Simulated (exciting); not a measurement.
# The Br K absorption edge of TlBr, electron and core hole interacting

TlBr (space group Fm3̄m, No. 225), a = 6.684 Å. The absorbing Br atom has six Tl at 3.34 Å as nearest neighbours. The all-electron program exciting solved the Bethe–Salpeter equation for the Br K edge on LDA bands, with 27 empty bands on 4 × 4 × 4 k-points and a Lorentzian half width of 1.26 eV. One curve leaves out the interaction between the excited electron and the core hole.

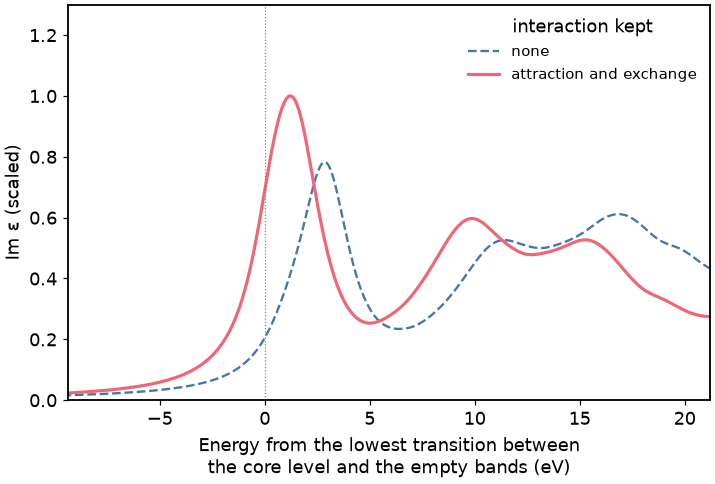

In the range drawn the curve without any interaction is highest at 2.9 eV, the one with the full interaction at 1.2 eV. Of the absorption drawn, the part below 3 eV rises from 19 to 32 %: the attraction between the electron and the hole moves weight down. The first bright line lies within 0.1 eV of the plot's zero. On 64 k-points such energies aren't converged. Small wiggles at higher energy come partly from the coarse mesh. Absolute edge energies aren't given, since Kohn–Sham levels miss them by far. This is not the usual form of TlBr, which has the space group Pm3̄m.

Unless a measurement is named, the values are calculated.

Measured cost of this study's runs, whether or not they are used above (exciting, LDA, LAPW, TlBr, 2 atoms, k-mesh 4×4×4), on shared hosts:

| run | empty bands | hardware | runs | wall time |
| --- | --- | --- | --- | --- |
| SCF | – | 4 MPI ranks of Intel Xeon at 2.70GHz | 2 | 33 s each |
| core-level BSE | 27 | 4 MPI ranks of Intel Xeon at 2.70GHz | 1 | 23 min |
| independent-particle core spectrum, from stored matrix elements | 27 | 4 threads of Intel Xeon at 2.70GHz | 1 | 3 s |

Each time is that of one step. Some steps read the files of earlier runs, which need not all be listed here.
